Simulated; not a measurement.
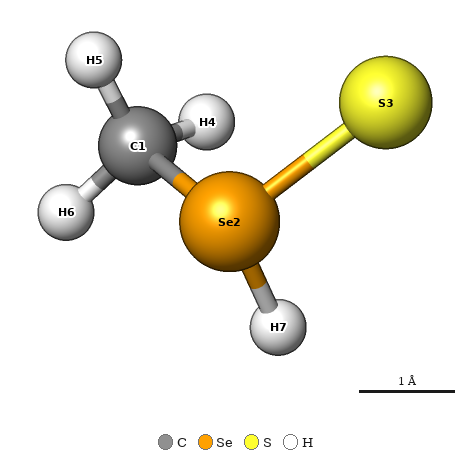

*The structure as given in the input (ball-and-stick view, seen at a tilt; atoms are numbered from 1 in the order of the input).*

**Run report: CH4SSe, single-point calculation**

CH4SSe, computed with RKS wB97M-V/def2-TZVPP.

The geometry comes from this level: PBE0-D4/def2-TZVP.

The input:
```yaml
crystal:
  periodic: [false, false, false]
  atoms:
    - {symbol: C, position_ang: [-0.878412, 0.547894, -0.194745]}
    - {symbol: Se, position_ang: [0.695295, 0.870279, 0.918206]}
    - {symbol: S, position_ang: [2.055186, -0.630271, 0.393085]}
    - {symbol: H, position_ang: [-1.106885, -0.514181, -0.147593]}
    - {symbol: H, position_ang: [-0.590553, 0.829886, -1.205439]}
    - {symbol: H, position_ang: [-1.704358, 1.163689, 0.162328]}
    - {symbol: H, position_ang: [-0.006627, 0.361992, 2.140095]}
basis:
  gaussian: {orbitals: def2-TZVPP}
hamiltonian: {xc: {name: wB97M-V}}
```

Launched with:
```bash
dft run in.yaml --threads 2 --pin off --events-out ev --progress --plain --max-ram 4352MiB
```

Output:
```
Functional definition: wB97M-V
  name "wB97M-V"
  cite "Mardirossian & Head-Gordon, J. Chem. Phys. 144, 214110 (2016) doi:10.1063/1.4952647"
  cite "Becke, J. Chem. Phys. 107, 8554 (1997) doi:10.1063/1.475007"
  cite "Vydrov & Van Voorhis, J. Chem. Phys. 133, 244103 (2010) doi:10.1063/1.3521275"
  # Of w^i u^j: cxij and so on, Table III.
  parameter omega = 0.3/bohr
  parameter cx = 0.15
  parameter cx01 = 1.007
  parameter cx10 = 0.259
  parameter css00 = 0.443
  parameter css04 = -1.437
  parameter css10 = -4.535
  parameter css20 = -3.390
  parameter css43 = 4.278
  parameter cos00 = 1.000
  parameter cos10 = 1.358
  parameter cos20 = 2.924
  parameter cos21 = -8.812
  parameter cos60 = -1.390
  parameter cos61 = 9.142
  parameter b = 6.0
  parameter c = 0.01
  gx(w, u) = 1 - cx + cx01*u + cx10*w
  gss(w, u) = css00 + css04*u^4 + css10*w + css20*w^2 + css43*w^4*u^3
  gos(w, u) = cos00 + cos10*w + (cos20 + cos21*u)*w^2 + (cos60 + cos61*u)*w^6
  exchange = spin_sum(e_x_unif_sr(omega)*gx(b97_w, b97_u_x)) + cx*exact_x_sr(omega) + exact_x_lr(omega)
  correlation = spin_sum(e_c_pw_mod_same_spin*gss(b97_w, b97_u_same))
      + integral(e_c_pw_mod_opposite_spin*gos(b97_w_opposite, b97_u_opposite)) + vv10(b, c)
1102 factors; their error is unknown
225 factors; integrals over basis functions are off by at most 1.6e-5 eV
mean field evaluation 1: about -77278.4170 eV, gradient 3.8e1 eV
mean field evaluation 2: about -77279.3707 eV, gradient 3.5e1 eV
mean field evaluation 4: about -77281.8718 eV, gradient 1.2e0 eV
mean field evaluation 8: about -77281.8808 eV, gradient 5.2e-2 eV
mean field evaluation 16: about -77282.1105 eV, gradient 1.7e-4 eV
mean field -77282.11048502 eV, -2840.0651766284 hartree, gradient 7.8e-5 eV, S^2 0.000000; 0 other end points of the search recorded, 0 dependent functions left out
reference -77282.11052558 eV, -2840.0651781191 hartree; 30, 30 occupied and 147, 147 virtual orbitals, 1102 factors
Total energy: -77282.11052558 eV, -2840.0651781191 hartree
```

Results in brief:

| quantity | value |
| --- | --- |
| outcome | converged |
| total energy | −77282.1105 eV |
| SCF solution under orbital rotations | stable |
| hardware | 2 threads of Arm Neoverse V1, 23 GiB of memory available, shared host |
| wall time | 11 s (CPU time 20 s) |
| peak memory | 0.52 GiB |
